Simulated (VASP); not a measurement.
# BaF2 (Frankdicksonite) with SCAN: from relaxation to properties, part 2 of 5

What structure does BaF2 (Frankdicksonite) take at this level, and what are its properties? The start is a cell from a database of measured crystal structures.

VASP 6.6.1; SCAN; plane waves and PAW (Ba_sv, F).

So far, gap on the k-mesh (eV): step 2 (full relaxation (SCAN)) 7.20. The relaxed cell has a = 6.212 Å (conventional setting).

**3. Single point with fields (SCAN)**

A single point on the relaxed cell gives a clean self-consistent state, with density, ELF and potential written out.

INCAR reads:

```
SYSTEM = BaF2
PREC = Accurate
ENCUT = 520
EDIFF = 1E-06
NELM = 100
ISMEAR = 0
SIGMA = 0.05
LREAL = .FALSE.
ALGO = Normal
METAGGA = SCAN
LASPH = .TRUE.
NBANDS = 18
LORBIT = 11
LWAVE = .FALSE.
LCHARG = .TRUE.
ISIF = 2
LELF = .TRUE.
LVHAR = .TRUE.
```

POSCAR reads:

```
BaF2
1.0
    0.0000000000      3.1057688478      3.1057688478
    3.1057688478      0.0000000000      3.1057688478
    3.1057688478      3.1057688478      0.0000000000
Ba F
1 2
Direct
    0.0000000000      0.0000000000      0.0000000000
    0.2500000000      0.2500000000      0.2500000000
    0.7500000000      0.7500000000      0.7500000000
```

KPOINTS reads:

```
Automatic mesh
0
Gamma
8 8 8
0 0 0
```

Potentials, in the order of the species: Ba_sv and F (PBE family, release 64).

Run with:

```bash
$ mpirun -np 2 vasp_std
```

Output:

```text
[banner, memory and clock lines left out]
running    2 mpi-ranks, on    1 nodes
 distrk:  each k-point on    2 cores,    1 groups
 distr:  one band on    1 cores,    2 groups

 POSCAR found type information on POSCAR BaF
 POSCAR found :  2 types and       3 ions
 [... a notice as in an earlier step ...]

 LDA part: xc-table for (None), standard interpolation
 POSCAR, INCAR and KPOINTS ok, starting setup
 FFT: planning ... GRIDC
 FFT: planning ... GRID_SOFT
 FFT: planning ... GRID
 WAVECAR not read
 entering main loop
       N       E                     dE             d eps       ncg     rms          rms(c)
DAV:   1     0.106751722202E+03    0.10675E+03   -0.13486E+04  1044   0.128E+03
DAV:   2    -0.610076433297E+02   -0.16776E+03   -0.16404E+03  1302   0.282E+02
DAV:   3    -0.680485934080E+02   -0.70410E+01   -0.70222E+01  1306   0.604E+01
DAV:   4    -0.681400472153E+02   -0.91454E-01   -0.91423E-01  1304   0.657E+00
DAV:   5    -0.681425647919E+02   -0.25176E-02   -0.25173E-02  1314   0.803E-01    0.814E+00
DAV:   6    -0.589236230145E+02    0.92189E+01   -0.33477E+00  1168   0.168E+01    0.327E+00
DAV:   7    -0.589349298206E+02   -0.11307E-01   -0.14216E+00  1294   0.861E+00    0.249E+00
DAV:   8    -0.592082673860E+02   -0.27334E+00   -0.20852E+00  1086   0.113E+01    0.379E+00
DAV:   9    -0.589439179246E+02    0.26435E+00   -0.13756E+00  1086   0.860E+00    0.347E-01
DAV:  10    -0.589505198646E+02   -0.66019E-02   -0.53760E-02  1238   0.168E+00    0.703E-01
DAV:  11    -0.589425341805E+02    0.79857E-02   -0.62736E-02  1088   0.185E+00    0.178E-01
DAV:  12    -0.589420809455E+02    0.45323E-03   -0.40696E-03  1112   0.480E-01    0.144E-02
DAV:  13    -0.589421240214E+02   -0.43076E-04   -0.41609E-04  1186   0.155E-01    0.630E-02
DAV:  14    -0.589420721319E+02    0.51889E-04   -0.16244E-04  1346   0.955E-02    0.183E-02
DAV:  15    -0.589420671466E+02    0.49853E-05   -0.30150E-05  1094   0.429E-02    0.240E-03
DAV:  16    -0.589420674581E+02   -0.31146E-06   -0.59531E-07   924   0.547E-03
   1 F= -.58942067E+02 E0= -.58942067E+02  d E =-.116125E-11
```

Elapsed: 2.9 min, on 2 MPI ranks of AMD EPYC 7R43, shared host; peak memory 0.28 GiB.

OUTCAR, selected parts (step 3):

```text
  LATTYP: Found a face centered cubic cell.
 ALAT       =     6.2115376956

The static configuration has the point symmetry O_h .

 Found     29 irreducible k-points:

   ENCUT  =  520.0 eV  38.22 Ry    6.18 a.u.   8.17  8.17  8.17*2*pi/ulx,y,z

   NELECT =      24.0000    total number of electrons

 E-fermi :  -2.4148

 k-point     1 :       0.0000    0.0000    0.0000
  band No.  band energies     occupation
    ...
      8      -4.1002      2.00000
      9      -4.1002      2.00000
     10      -2.7202      2.00000
     11      -2.7201      2.00000
     12      -2.7201      2.00000
     13       4.5619      0.00000
     14       7.2278      0.00000
     15       7.2278      0.00000
     16       9.6073      0.00000
     17       9.6073      0.00000
    ...

 k-point     2 :       0.1250    0.0000    0.0000
  band No.  band energies     occupation
    ...
      8      -4.0353      2.00000
      9      -3.9400      2.00000
     10      -2.8258      2.00000
     11      -2.7410      2.00000
     12      -2.7410      2.00000
     13       4.9070      0.00000
     14       7.2083      0.00000
     15       7.2083      0.00000
     16       9.4149      0.00000
     17       9.6238      0.00000
    ...

  Total       -0.0134409     -0.0134409     -0.0134409      0.0000000      0.0000000      0.0000000
  in kB       -0.3594194     -0.3594194     -0.3594194      0.0000000      0.0000000      0.0000000
  external PRESSURE =      -0.3594194 kB  Pullay stress =       0.0000000 kB

  energy-cutoff  :      520.00
  volume of cell :       59.92
      direct lattice vectors                 reciprocal lattice vectors
     0.000000000  3.105768848  3.105768848    -0.160990732  0.160990732  0.160990732
     3.105768848  0.000000000  3.105768848     0.160990732 -0.160990732  0.160990732
     3.105768848  3.105768848  0.000000000     0.160990732  0.160990732 -0.160990732

 POSITION                                       TOTAL-FORCE (eV/Angst)
 -----------------------------------------------------------------------------------
      0.00000      0.00000      0.00000        -0.000000     -0.000000      0.000000
      1.55288      1.55288      1.55288        -0.000000     -0.000000     -0.000000
      4.65865      4.65865      4.65865         0.000000      0.000000      0.000000
 -----------------------------------------------------------------------------------
    total drift:                                0.000000      0.000000      0.000000

  FREE ENERGIE OF THE ION-ELECTRON SYSTEM (eV)
  ---------------------------------------------------
  free  energy   TOTEN  =       -58.9420674581 eV

  energy  without entropy=      -58.9420674581  energy(sigma->0) =      -58.94206746

 total charge
# of ion       s       p       d       tot
------------------------------------------
    1        2.000   5.655   0.204   7.858
    2        1.741   4.389   0.000   6.130
    3        1.741   4.389   0.000   6.130
--------------------------------------------------
tot          5.482  14.432   0.204  20.118

[... 4 parts as in an earlier step ...]

[... 6 further parts left out ...]
```

This step gave:

```
electronic cycles   : 16
free energy (TOTEN) : -58.9421 eV
Fermi energy        : -2.415 eV
pressure            : -0.03594 GPa
```

Valence electrons inside each PAW sphere by angular momentum. Sphere charges, by row:

| atom | s (e) | p (e) | d (e) | tot (e) |
| --- | --- | --- | --- | --- |
| Ba1 | 2 | 5.655 | 0.204 | 7.858 |
| F2 | 1.741 | 4.389 | 0 | 6.13 |
| F3 | 1.741 | 4.389 | 0 | 6.13 |

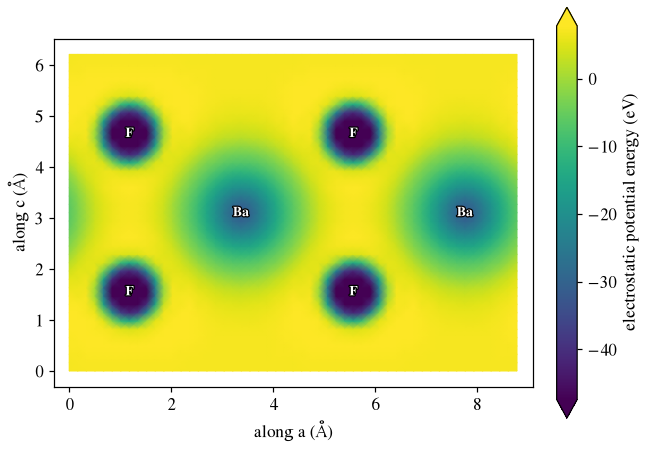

Electrostatic potential energy in the ac plane of a cell with a along [110], b along [-110] and c along [001] of the cube at fractional y = 0.000, with atoms of Ba and F within 0.2 Å of it. With pseudopotentials it is smooth inside the atoms' cores, unlike the true potential. The map starts off the cell's origin, so that atoms lie inside it.

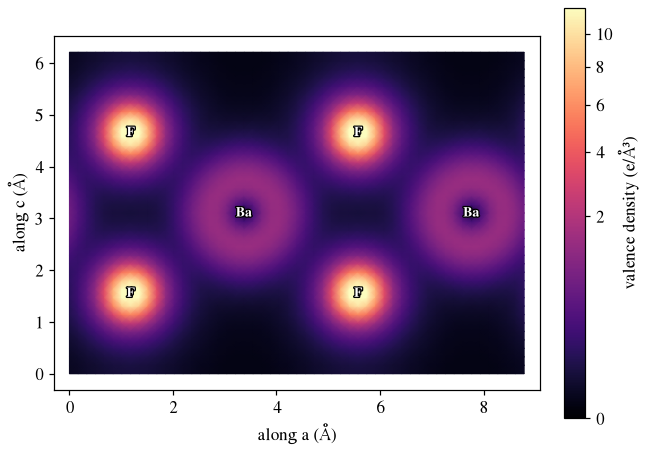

Valence density in the ac plane of a cell with a along [110], b along [-110] and c along [001] of the cube at fractional y = 0.000, with atoms of Ba and F within 0.2 Å of it. It is the smooth field of the valence electrons, not physical close to the nuclei. The map starts off the cell's origin, so that atoms lie inside it. The colour scale is stretched toward low values.

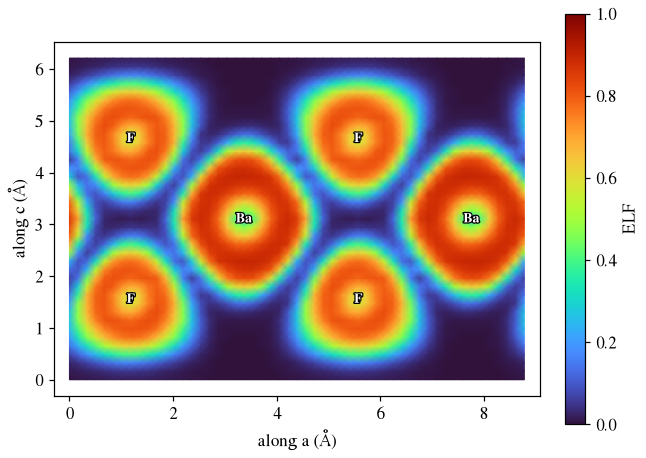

ELF in the ac plane of a cell with a along [110], b along [-110] and c along [001] of the cube at fractional y = 0.000, with atoms of Ba and F within 0.2 Å of it. It is the smooth field of the valence electrons, not physical close to the nuclei. The map starts off the cell's origin, so that atoms lie inside it.

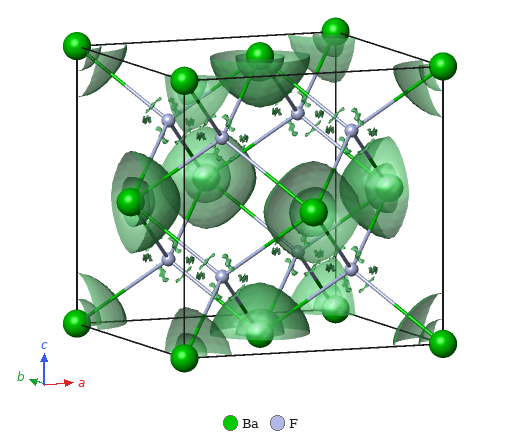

Surface of ELF = 0.82.

In this run the pressure is -0.04 GPa, small enough to go on.

**4. Band structure (SCAN)**

The mesh alone shows little of the dispersion and can miss band extrema, so KPOINTS_OPT adds a path through the symmetry points after the self-consistent cycle.

INCAR reads:

```
SYSTEM = BaF2
PREC = Accurate
ENCUT = 520
EDIFF = 1E-06
NELM = 100
ISMEAR = 0
SIGMA = 0.05
LREAL = .FALSE.
ALGO = Normal
METAGGA = SCAN
LASPH = .TRUE.
NBANDS = 25
LORBIT = 11
LWAVE = .FALSE.
LCHARG = .FALSE.
KPAR = 2
```

POSCAR is that of step 3.

KPOINTS is that of step 3.

KPOINTS_OPT reads:

```
Line mode
16
Line-mode
Reciprocal
  0.00000000   0.00000000   0.00000000 GAMMA
  0.50000000   0.00000000   0.50000000 X

  0.50000000   0.00000000   0.50000000 X
  0.50000000   0.25000000   0.75000000 W

  0.50000000   0.25000000   0.75000000 W
  0.37500000   0.37500000   0.75000000 K

  0.37500000   0.37500000   0.75000000 K
  0.00000000   0.00000000   0.00000000 GAMMA

  0.00000000   0.00000000   0.00000000 GAMMA
  0.50000000   0.50000000   0.50000000 L

  0.50000000   0.50000000   0.50000000 L
  0.62500000   0.25000000   0.62500000 U

  0.62500000   0.25000000   0.62500000 U
  0.50000000   0.25000000   0.75000000 W

  0.50000000   0.25000000   0.75000000 W
  0.50000000   0.50000000   0.50000000 L

  0.50000000   0.50000000   0.50000000 L
  0.37500000   0.37500000   0.75000000 K

  0.62500000   0.25000000   0.62500000 U
  0.50000000   0.00000000   0.50000000 X
```

Run with:

```bash
$ mpirun -np 2 vasp_std
```

Output:

```text
[banner, memory and clock lines left out]
running    2 mpi-ranks, on    1 nodes
 distrk:  each k-point on    1 cores,    2 groups
 distr:  one band on    1 cores,    1 groups

 POSCAR found type information on POSCAR BaF
 POSCAR found :  2 types and       3 ions
 [... a notice as in an earlier step ...]

 LDA part: xc-table for (None), standard interpolation
 POSCAR, INCAR and KPOINTS ok, starting setup
 FFT: planning ... GRIDC
 FFT: planning ... GRID_SOFT
 FFT: planning ... GRID
 WAVECAR not read
 entering main loop
       N       E                     dE             d eps       ncg     rms          rms(c)
DAV:   1     0.815465383071E+02    0.81547E+02   -0.12701E+04  1450   0.912E+02
DAV:   2    -0.623361433701E+02   -0.14388E+03   -0.13935E+03  1839   0.227E+02
DAV:   3    -0.680651305230E+02   -0.57290E+01   -0.57012E+01  1761   0.412E+01
DAV:   4    -0.681412585102E+02   -0.76128E-01   -0.76109E-01  1727   0.467E+00
DAV:   5    -0.681426090567E+02   -0.13505E-02   -0.13505E-02  1787   0.517E-01    0.814E+00
DAV:   6    -0.589303832222E+02    0.92122E+01   -0.24220E+00  1632   0.121E+01    0.324E+00
DAV:   7    -0.589359837602E+02   -0.56005E-02   -0.99945E-01  1885   0.616E+00    0.244E+00
DAV:   8    -0.591992753188E+02   -0.26329E+00   -0.14730E+00  1666   0.785E+00    0.375E+00
DAV:   9    -0.589442230021E+02    0.25505E+00   -0.83471E-01  1621   0.558E+00    0.188E-01
DAV:  10    -0.589517775430E+02   -0.75545E-02   -0.63431E-02  1604   0.161E+00    0.767E-01
DAV:  11    -0.589424324283E+02    0.93451E-02   -0.47075E-02  1533   0.135E+00    0.152E-01
DAV:  12    -0.589421138692E+02    0.31856E-03   -0.27094E-03  1679   0.322E-01    0.407E-02
DAV:  13    -0.589420705191E+02    0.43350E-04   -0.20970E-04  1699   0.947E-02    0.269E-02
DAV:  14    -0.589420682494E+02    0.22697E-05   -0.13007E-05  1806   0.239E-02    0.109E-02
DAV:  15    -0.589420671672E+02    0.10821E-05   -0.45994E-06  1604   0.146E-02    0.234E-03
DAV:  16    -0.589420676482E+02   -0.48094E-06   -0.20444E-07   952   0.316E-03
   1 F= -.58942068E+02 E0= -.58942068E+02  d E =-.348079E-11
 Start KPOINTS_OPT (optional k-point list driver)
k-point batch [1-29\160]
       N       E                     dE             ncg
DAV:   1    -0.279752714451E+04   -0.19279E+05     1450
DAV:   2    -0.698280674781E+04   -0.41853E+04     1829
DAV:   3    -0.716641214624E+04   -0.18361E+03     1881
DAV:   4    -0.716843081294E+04   -0.20187E+01     1735
DAV:   5    -0.716845434948E+04   -0.23537E-01     1791
DAV:   6    -0.716845464298E+04   -0.29350E-03     1786
DAV:   7    -0.716845464726E+04   -0.42766E-05     1582
DAV:   8    -0.716845464734E+04   -0.81304E-07     1377
[...]
k-point batch [146-160\160]
       N       E                     dE             ncg
DAV:   1     0.935914455969E+04   -0.13265E+05      750
DAV:   2     0.724041565963E+04   -0.21187E+04      952
DAV:   3     0.714550491251E+04   -0.94911E+02      939
DAV:   4     0.714450929575E+04   -0.99562E+00      923
DAV:   5     0.714449984575E+04   -0.94500E-02      922
DAV:   6     0.714449972921E+04   -0.11654E-03      971
DAV:   7     0.714449972752E+04   -0.16834E-05      866
DAV:   8     0.714449972749E+04   -0.33802E-07      699
```

The job ended after 13 min (2 MPI ranks; peak memory 0.39 GiB; 25 min of CPU time).

From OUTCAR (step 4):

```text
The static configuration has the point symmetry O_h .

 Found     29 irreducible k-points:

   k-points           NKPTS =     29   k-points in BZ     NKDIM =     29   number of bands    NBANDS=     25

   NELECT =      24.0000    total number of electrons

 E-fermi :  -2.4211

 k-point     1 :       0.0000    0.0000    0.0000
  band No.  band energies     occupation
    ...
      8      -4.1004      2.00000
      9      -4.1004      2.00000
     10      -2.7203      2.00000
     11      -2.7203      2.00000
     12      -2.7203      2.00000
     13       4.5620      0.00000
     14       7.2278      0.00000
     15       7.2278      0.00000
     16       9.6073      0.00000
     17       9.6073      0.00000
    ...

 k-point     2 :       0.1250    0.0000    0.0000
  band No.  band energies     occupation
    ...
      8      -4.0355      2.00000
      9      -3.9402      2.00000
     10      -2.8260      2.00000
     11      -2.7412      2.00000
     12      -2.7412      2.00000
     13       4.9071      0.00000
     14       7.2084      0.00000
     15       7.2084      0.00000
     16       9.4149      0.00000
     17       9.6238      0.00000
    ...

  Total       -0.0105469     -0.0105469     -0.0105469      0.0000000     -0.0000000      0.0000000
  in kB       -0.2820328     -0.2820328     -0.2820328      0.0000000     -0.0000000      0.0000000
  external PRESSURE =      -0.2820328 kB  Pullay stress =       0.0000000 kB

 POSITION                                       TOTAL-FORCE (eV/Angst)
 -----------------------------------------------------------------------------------
      0.00000      0.00000      0.00000         0.000000     -0.000000     -0.000000
      1.55288      1.55288      1.55288        -0.000000     -0.000000     -0.000000
      4.65865      4.65865      4.65865         0.000000      0.000000      0.000000
 -----------------------------------------------------------------------------------
    total drift:                                0.000000      0.000000      0.000000

  FREE ENERGIE OF THE ION-ELECTRON SYSTEM (eV)
  ---------------------------------------------------
  free  energy   TOTEN  =       -58.9420676482 eV

  energy  without entropy=      -58.9420676482  energy(sigma->0) =      -58.94206765

[... 8 parts as in an earlier step ...]

[... 5 further parts left out ...]
```

Numbers from this step:

```
bands                             : 25
Fermi energy                      : -2.421 eV
pressure                          : -0.02820 GPa
least gap on mesh and path        : 7.199 eV
least direct gap on mesh and path : 7.282 eV
valence top at k                  : 0.225, 0.225, 0.45
```

Electronic bands along the path, in eV, zero at the valence-band top; v1 is the highest filled band, c1 the lowest empty one:

```
    point     v4     v3     v2     v1    c1     c2     c3     c4
        Γ  -1.46  -0.08  -0.08  -0.08  7.20   9.86   9.86  12.24
        X  -0.35  -0.33  -0.33  -0.13  7.63   9.82  11.36  12.86
        W  -0.35  -0.35  -0.30  -0.19  7.94  10.43  10.69  10.69
        K  -0.52  -0.35  -0.19  -0.17  7.92  10.17  10.58  11.48
        Γ  -1.46  -0.08  -0.08  -0.08  7.20   9.86   9.86  12.24
        L  -0.65  -0.35  -0.17  -0.17  9.80   9.80   9.88  10.00
        U  -0.52  -0.35  -0.19  -0.17  7.92  10.17  10.58  11.48
        W  -0.35  -0.35  -0.30  -0.19  7.94  10.43  10.69  10.69
        L  -0.65  -0.35  -0.17  -0.17  9.80   9.80   9.88  10.00
        K  -0.52  -0.35  -0.19  -0.17  7.92  10.17  10.58  11.48
jump to U  -0.52  -0.35  -0.19  -0.17  7.92  10.17  10.58  11.48
        X  -0.35  -0.33  -0.33  -0.13  7.63   9.82  11.36  12.86
```

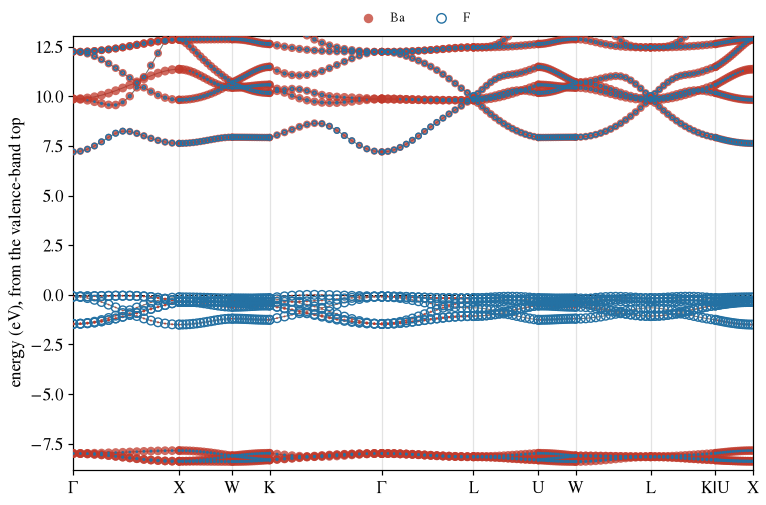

Electronic bands along the path; dots are coloured as in the legend, and their area grows with the weight.

The path finds the gap of the mesh within 0.02 eV, so the mesh comes close to both band edges.

[end of part 2 of 5]

[Lines on the potential files, build, host, timing and source positions are cut from VASP's logs without a mark.]

[Logs are printed without paths, hosts, clocks, repeated set-up lines and the standing remarks that a program may print on its own settings, such as how far it seeks lower states.]

[Hosts, paths, dates, database ids (printed as entryN), source tags and the programs' standing remarks are cut or masked in the printed files.]

[A measured line is paired with the nearest computed mode of its activity, which favours agreement.]

[In band tables of VASP the shares of atoms and orbitals are scaled to a sum of 1 inside the atoms' spheres.]
